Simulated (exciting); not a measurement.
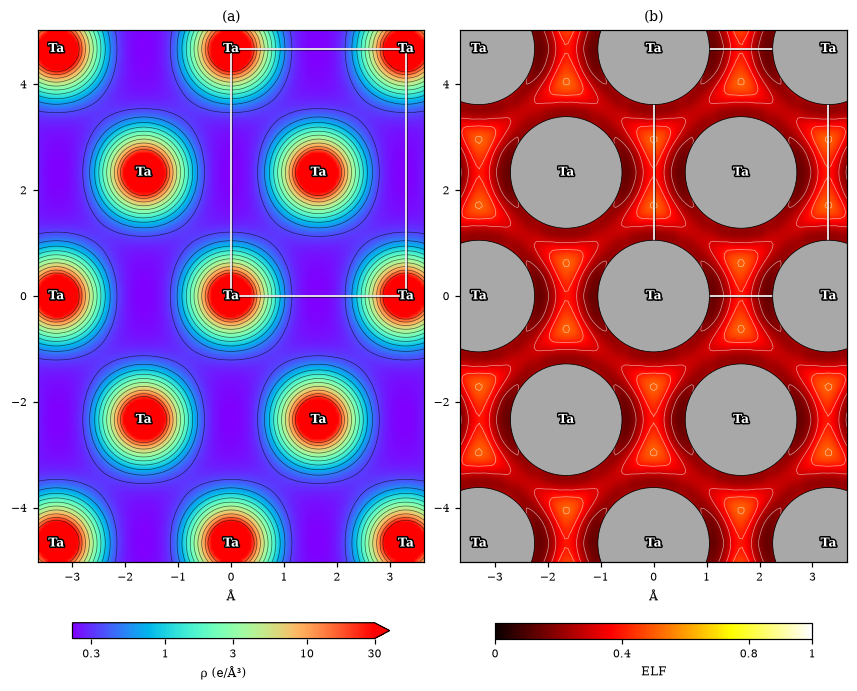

Figure. Ta. (a) electron density; (b) ELF on the (110) plane of the conventional cell. Grey discs cover the atomic cores in the ELF map.

Space group Im-3m.

All numbers below come from Kohn-Sham DFT of a periodic cell, PBE, all-electron LAPW+lo, shipped species files (exciting).

The calculation treats all electrons.

Input

```
<input>
  <title>Ta</title>
  <structure speciespath="./" tshift="false">
    <crystal scale="1">
      <basevect>-3.120466955072 3.120466955072 3.120466955072</basevect>
      <basevect>3.120466955072 -3.120466955072 3.120466955072</basevect>
      <basevect>3.120466955072 3.120466955072 -3.120466955072</basevect>
    </crystal>
    <species speciesfile="Ta.xml" rmt="2.3">
      <atom coord="0.000000000000 0.000000000000 0.000000000000"/>
    </species>
  </structure>
  <groundstate do="fromscratch" ngridk="11 11 11" rgkmax="9" gmaxvr="14" lmaxapw="10" lmaxmat="10" lmaxvr="8" xctype="GGA_PBE" stype="Gaussian" swidth="0.00062474" nempty="12" ValenceRelativity="iora*" epsengy="1e-05" epspot="1e-05" maxscl="60" tforce="true" outputlevel="normal"/>
  <properties>
    <chargedensityplot>
      <plot3d>
        <box grid="15 15 15">
          <origin coord="0 0 0"/>
          <point coord="1 0 0"/>
          <point coord="0 1 0"/>
          <point coord="0 0 1"/>
        </box>
      </plot3d>
    </chargedensityplot>
    <elfplot>
      <plot3d>
        <box grid="15 15 15">
          <origin coord="0 0 0"/>
          <point coord="1 0 0"/>
          <point coord="0 1 0"/>
          <point coord="0 0 1"/>
        </box>
      </plot3d>
    </elfplot>
    <exccplot>
      <plot3d>
        <box grid="15 15 15">
          <origin coord="0 0 0"/>
          <point coord="1 0 0"/>
          <point coord="0 1 0"/>
          <point coord="0 0 1"/>
        </box>
      </plot3d>
    </exccplot>
  </properties>
</input>
```

Run with:

```sh
OMP_NUM_THREADS=1 exciting_smp
```

Below, planes, directions and counts refer to the conventional cell (a = 3.30 Å, b = 3.30 Å, c = 3.30 Å, α = 90.00°, β = 90.00°, γ = 90.00°).

Interpret the plot.

- The plane passes through Ta nuclei.
- Ta–Ta (2.86 Å): the density is about 0.31 e/Å³ at the midpoint; the ELF is about 0.30 at the midpoint; no localised pair shows between them.
- Between the atoms the lowest density in this plane is 0.22 e/Å³.

The PBE single point behind this took 48 s (wall time) on one thread of Arm Neoverse V1. The host was shared with other jobs.
